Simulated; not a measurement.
# TiAl: a line through an energy map

One line of a two-coordinate grid on TiAl (P4/mmm, No. 123; 2 atoms in the cell): c/a of the conventional cell is varied, at volume per atom = 15.58 Å³.

Program: an electronic-structure code. Level of theory: DFT PBE, scalar-relativistic, plane waves, PAW. These are calculated values, not measurements.

18 further runs of the same task are left out: 18 set aside as unsound or not needed.

**1. The system as given**

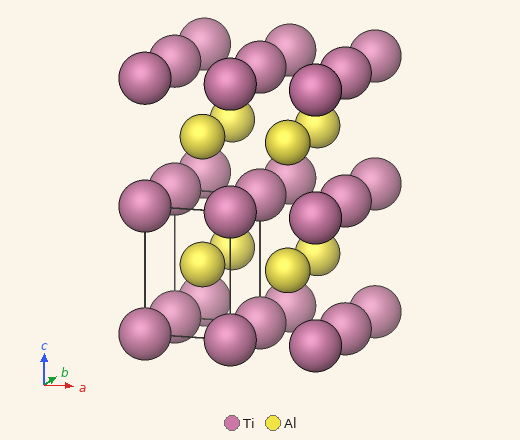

The starting structure, seen slightly off an axis (titanium pink, aluminium yellow). 2×2×2 cells are drawn. Atoms on the faces are drawn again on the opposite ones.

Coordinates:

```
Ti Al
1.0
     2.82179    0.00000    0.00000
     0.00000    2.82179    0.00000
     0.00000    0.00000    4.07666
Ti Al
1 1
Direct
  0.00000 0.00000 0.00000
  0.50000 0.50000 0.50000
```

This cell was relaxed beforehand with the same method: volume 16.23 Å³/atom, gap on the mesh none (metal).

**2. What is varied**

The energy is mapped over volume and the cell's shape.

The axes are (1) volume per atom: 7 values from 14.28 to 18.18 Å³; (2) c/a of the conventional cell: 7 values from 1.281 to 1.630.

Nothing else is relaxed (symmetry fixes all fractional coordinates). Energies count from the relaxed crystal. Points are written as (first, second).

**3. Grid point (15.58 Å³, 1.281)**

Input file input.yaml:

```yaml
crystal:
  lattice:
    - [2.8978146827, 0.0, 0.0]
    - [0.0, 2.8978146827, 0.0]
    - [0.0, 0.0, 3.7109414826]
  atoms:
    - { symbol: Ti, position: [0.0, 0.0, 0.0] }
    - { symbol: Al, position: [0.5, 0.5, 0.5] }
basis:
  ecutwfc: 520.0
kpoints:
  mp_grid: { grid: [18, 18, 12] }
hamiltonian:
  xc: pbe
  pseudopotentials: { kind: paw, paw: { folder: soft_1 } }
scf:
  occupations: { method: gaussian, width: 0.15 }
output:
  forces: true
  stress: true
  eigenvalues: true
```

Run with:

```
dft run input.yaml --threads 1 --pin off --max-ram 2048MiB --backend cpu --events-out ev --progress --plain --runs-dir out
```

Log:

```text
Warning: RAYON_NUM_THREADS=1 ignored (pool sized by the plan → 1); use --threads N
Engine: dft, aarch64-unknown-linux-gnu
Pseudopotentials: kind: paw
Pseudopotential: Ti, paw, valence charge 12, recommended cutoff 420 eV (normal), <dir>
Pseudopotential: Al, paw, valence charge 3, recommended cutoff 420 eV (normal), <dir>
Functional definition: PBE
  parameter kappa = 0.804
  parameter beta = 0.06672455060314922
  exchange = pbe_x(kappa = kappa, mu = beta*pi^2/3)
  correlation = pbe_c(beta = beta)
Crystal: 2 atoms, lattice volume = 31.162 Å³
Basis set: ecut = 520 eV, 845 PW (Γ), exchange–correlation on 48×48×60 points (8 copies of the dense FFT grid, shifted against one another)
Bands: 12, of which v1, the nominal top of the filled ones, is band 8 counted from 1 (7 counted from 0)
Symmetry: 16 space group operations
Space group: P4/mmm (ITA 123), of the structure as read, at distance tolerance 3.1e-5 Å
k-points: 385 of 3888
Non-local potential: Ti, projectors of the file, l = 0: 3, l = 1: 2, l = 2: 3, l = 3: 1
Non-local potential: Al, projectors of the file, l = 0: 2, l = 1: 2, l = 2: 1
PAW form: soft (Blöchl's): semilocal exchange-correlation on the pseudo side does not see the compensation charge
PAW one-centre angular grid: Ti, 590 points (default); XC on 64 Gauss nodes
PAW one-centre angular grid: Al, 110 points (default); XC on 64 Gauss nodes
Initial density: superposition of atomic densities (chi_scale 0.1, normalization cell, long waves kept (reshape's long-wave potential 0.00 eV rms))
Initial wavefunctions: pseudopotential atomic-orbital guess
Functional: x = pbe(κ = 0.804, μ = 0.2195149727645171), c = pbe(β = 0.06672455060314922)
SCF iter   1: F=—  HF=-3038.109030 eV  |F-HF|=—  |Δ(HF+E_count)|=         —  Δρ=4.23e-2  dr2=5.21e-1  ethr=3.10e-3  ⟨swp⟩=4.9  Hψ=22961  notcnv=0
preconditioner: auto → none  [metal: Δε(μ)=0.007 eV  Ē_g=5.679 eV  σ=0.150 eV  W_gap=0.03  n_scr=6 (ndim 8)  ℏωp=17.6 eV  f_vac=0.000  D(μ)=1.80/eV (n_scr^D=18)  sad-step TF]
SCF iter   2: F=—  HF=-3037.987248 eV  |F-HF|=—  |Δ(HF+E_count)|=   1.22e-1  Δρ=2.37e-2  dr2=1.79e-1  ethr=3.10e-3  ⟨swp⟩=2.0  Hψ=9254  notcnv=0  defer=46
SCF iter   3: F=—  HF=-3037.913772 eV  |F-HF|=—  |Δ(HF+E_count)|=   7.35e-2  Δρ=2.12e-3  dr2=1.53e-3  ethr=1.19e-3  ⟨swp⟩=2.4  Hψ=7854  notcnv=0  defer=51
SCF iter   4: F=—  HF=-3037.913511 eV  |F-HF|=—  |Δ(HF+E_count)|=   2.62e-4  Δρ=6.33e-4  dr2=1.72e-4  ethr=1.02e-5  ⟨swp⟩=2.2  Hψ=7209  notcnv=0  defer=52
SCF iter   5: F=—  HF=-3037.913462 eV  |F-HF|=—  |Δ(HF+E_count)|=   4.87e-5  Δρ=8.60e-5  dr2=1.90e-6  ethr=1.15e-6  ⟨swp⟩=2.1  Hψ=6030  notcnv=0  defer=52
SCF iter   6: F=—  HF=-3037.913484 eV  |F-HF|=—  |Δ(HF+E_count)|=   2.24e-5  Δρ=1.28e-5  dr2=3.11e-8  ethr=6.67e-10  ⟨swp⟩=5.4  Hψ=20950  notcnv=0
SCF iter   7: F=-3037.913484 eV  HF=-3037.913484 eV  |F-HF|=1.82e-10  |Δ(HF+E_count)|=  7.64e-11  Δρ=1.51e-6  dr2=3.99e-10  ethr=2.07e-10  ⟨swp⟩=1.4  Hψ=14005  notcnv=0
SCF 1 converged in 7 iterations: F = -3037.913484 eV  dr2 = 3.99e-10
SCF converged after 7 iterations
Free energy (F): -3037.913484 eV
Harris-Foulkes:  -3037.913484 eV  (|F-HF|=1.82e-10)
Internal energy: -3037.892198 eV  (E = F + TS)
E sigma→0 (E₀):  -3037.902841 eV
Entropy (-TS):   -0.021287 eV (-10.643 meV/atom)
Fermi energy:    11.548677 eV
--- Per-component energies (eV) ---
  E_band       = -157.122914
  E_kinetic    = 305.982003
  E_local      = -1088.335775  (includes V_loc(G=0)·N_el)
  E_nonlocal   = 71.847077
  E_hartree    = 453.683851
  E_xc         = -154.893707
  E_vxc        = -176.015008  (∫ρ·V_xc dr)
  E_paw        = -1512.241519  (= ΣΔE_a)
  E_vpaw       = -177.969390  (= ΣTr[D̂ρ^β])
  E_aug_tail   = -0.000030  (compensation charges beyond the density's cutoff)
  E_ewald      = -1113.934097
  E_smearing   = -0.021287  (= −TS)
  E_closure    = 0.000000  (closes the sum)
  Σ components = -3037.913484   (vs F -3037.913484, Δ=0.00e0)
--- Forces (eV/Å), atoms counted from 1 ---
  atom   1  Ti    -0.00000000     0.00000000     0.00000000
  atom   2  Al     0.00000000    -0.00000000     0.00000000
  max |Σ_I F_I| component: 4.68e-31 eV/Å
--- Stress (GPa, compression-positive) ---
        2.348080       0.000000       0.000000
        0.000000       2.348080       0.000000
        0.000000       0.000000       9.603739
  P = ⅓ Tr σ = 4.7666 GPa (47.666 kbar)
--- Band table (eV; the first three rows and the last of 385) ---
  k-point 0: bands = ["-45.0173", "-21.3992", "-21.0648", "-21.0648", "2.3351", "9.8152", "10.5421", "12.5324", "13.5636", "13.5636", "14.5487", "18.8346"]
  k-point 1: bands = ["-45.0172", "-21.4022", "-21.0647", "-21.0647", "2.4153", "9.6080", "10.5635", "12.5360", "13.5086", "13.5086", "14.5514", "18.9792"]
  k-point 2: bands = ["-45.0168", "-21.4102", "-21.0643", "-21.0643", "2.6519", "9.0401", "10.6229", "12.5801", "13.3674", "13.3674", "14.5589", "19.3877"]
  k-point 384: bands = ["-44.9288", "-21.3938", "-21.3938", "-21.3433", "8.7596", "8.8305", "8.8305", "13.0273", "13.9897", "14.2631", "15.3859", "15.3859"]
```

Wall time 11 s (1 thread of Arm Neoverse V1, shared host); peak memory 0.45 GiB.

On the map this point reads 40 meV/atom.

**4. Grid point (15.58 Å³, 1.333)**

input.yaml: that of step 3 with these lines changed.

```diff
@@ -2,5 +2,5 @@
   lattice:
-    - [2.8978146827, 0.0, 0.0]
-    - [0.0, 2.8978146827, 0.0]
-    - [0.0, 0.0, 3.7109414826]
+    - [2.8592636183, 0.0, 0.0]
+    - [0.0, 2.8592636183, 0.0]
+    - [0.0, 0.0, 3.8116843295]
   atoms:
```

Run with:

```
dft run input.yaml --threads 1 --pin off --max-ram 2048MiB --backend cpu --events-out ev --progress --plain --runs-dir out
```

Log:

```text
Warning: RAYON_NUM_THREADS=1 ignored (pool sized by the plan → 1); use --threads N
[... 9 set-up lines as earlier in the session ...]
Crystal: 2 atoms, lattice volume = 31.162 Å³
Basis set: ecut = 520 eV, 847 PW (Γ), exchange–correlation on 48×48×60 points (8 copies of the dense FFT grid, shifted against one another)
Bands: 12, of which v1, the nominal top of the filled ones, is band 8 counted from 1 (7 counted from 0)
[... 2 set-up lines as earlier in the session ...]
k-points: 385 of 3888
[... 8 set-up lines as earlier in the session ...]
SCF iter   1: F=—  HF=-3038.148849 eV  |F-HF|=—  |Δ(HF+E_count)|=         —  Δρ=4.27e-2  dr2=5.35e-1  ethr=3.10e-3  ⟨swp⟩=4.9  Hψ=22955  notcnv=0
preconditioner: auto → none  [metal: Δε(μ)=0.002 eV  Ē_g=5.676 eV  σ=0.150 eV  W_gap=0.01  n_scr=6 (ndim 8)  ℏωp=17.6 eV  f_vac=0.000  D(μ)=1.70/eV (n_scr^D=18)  sad-step TF]
SCF iter   2: F=—  HF=-3038.022270 eV  |F-HF|=—  |Δ(HF+E_count)|=   1.27e-1  Δρ=2.37e-2  dr2=1.84e-1  ethr=3.10e-3  ⟨swp⟩=2.0  Hψ=9258  notcnv=0  defer=48
SCF iter   3: F=—  HF=-3037.946400 eV  |F-HF|=—  |Δ(HF+E_count)|=   7.59e-2  Δρ=2.42e-3  dr2=2.15e-3  ethr=1.22e-3  ⟨swp⟩=2.4  Hψ=7953  notcnv=0  defer=52
SCF iter   4: F=—  HF=-3037.945940 eV  |F-HF|=—  |Δ(HF+E_count)|=   4.59e-4  Δρ=6.93e-4  dr2=2.07e-4  ethr=1.43e-5  ⟨swp⟩=2.2  Hψ=7449  notcnv=0  defer=51
SCF iter   5: F=—  HF=-3037.945884 eV  |F-HF|=—  |Δ(HF+E_count)|=   5.68e-5  Δρ=1.34e-4  dr2=7.18e-6  ethr=1.38e-6  ⟨swp⟩=2.6  Hψ=6110  notcnv=0  defer=51
SCF iter   6: F=—  HF=-3037.945887 eV  |F-HF|=—  |Δ(HF+E_count)|=   3.36e-6  Δρ=2.67e-5  dr2=1.78e-7  ethr=4.78e-8  ⟨swp⟩=2.1  Hψ=6054  notcnv=0  defer=51
SCF iter   7: F=-3037.945887 eV  HF=-3037.945887 eV  |F-HF|=4.62e-10  |Δ(HF+E_count)|=   5.19e-9  Δρ=2.86e-6  dr2=1.85e-9  ethr=6.67e-10  ⟨swp⟩=5.4  Hψ=19640  notcnv=0
SCF 1 converged in 7 iterations: F = -3037.945887 eV  dr2 = 1.85e-9
SCF converged after 7 iterations
Free energy (F): -3037.945887 eV
Harris-Foulkes:  -3037.945887 eV  (|F-HF|=4.62e-10)
Internal energy: -3037.925640 eV  (E = F + TS)
E sigma→0 (E₀):  -3037.935763 eV
Entropy (-TS):   -0.020247 eV (-10.124 meV/atom)
Fermi energy:    11.513167 eV
--- Per-component energies (eV) ---
  E_band       = -157.185297
  E_kinetic    = 306.008303
  E_local      = -1096.533258  (includes V_loc(G=0)·N_el)
  E_nonlocal   = 71.813263
  E_hartree    = 457.769824
  E_xc         = -154.913697
  E_vxc        = -176.042198  (∫ρ·V_xc dr)
  E_paw        = -1512.238225  (= ΣΔE_a)
  E_vpaw       = -177.971291  (= ΣTr[D̂ρ^β])
  E_aug_tail   = -0.000029  (compensation charges beyond the density's cutoff)
  E_ewald      = -1109.831820
  E_smearing   = -0.020247  (= −TS)
  E_closure    = 0.000000  (closes the sum)
  Σ components = -3037.945887   (vs F -3037.945887, Δ=0.00e0)
--- Forces (eV/Å), atoms counted from 1 ---
  atom   1  Ti    -0.00000000     0.00000000     0.00000000
  atom   2  Al     0.00000000     0.00000000     0.00000000
  max |Σ_I F_I| component: 4.44e-31 eV/Å
--- Stress (GPa, compression-positive) ---
        3.144519       0.000000       0.000000
        0.000000       3.144519       0.000000
        0.000000       0.000000       8.222265
  P = ⅓ Tr σ = 4.8371 GPa (48.371 kbar)
--- Band table (eV; the first three rows and the last of 385) ---
  k-point 0: bands = ["-45.0290", "-21.4256", "-21.0421", "-21.0421", "2.3087", "9.7159", "10.5569", "12.0317", "13.6021", "13.6021", "14.6790", "18.8152"]
  k-point 1: bands = ["-45.0289", "-21.4279", "-21.0420", "-21.0420", "2.3840", "9.4828", "10.5745", "12.0837", "13.5582", "13.5582", "14.6809", "19.0681"]
  k-point 2: bands = ["-45.0287", "-21.4342", "-21.0417", "-21.0417", "2.6059", "8.8806", "10.6234", "12.2110", "13.4441", "13.4441", "14.6863", "19.7260"]
  k-point 384: bands = ["-44.9271", "-21.4117", "-21.4117", "-21.3488", "8.7828", "8.9113", "8.9113", "13.1584", "13.8771", "14.2220", "15.5136", "15.5136"]
```

Run time: 11 s. Hardware: 1 thread of Arm Neoverse V1, shared host; peak memory 0.45 GiB.

Energy on the map's scale: 24 meV/atom.

(Part 1 of 2 ends here.)
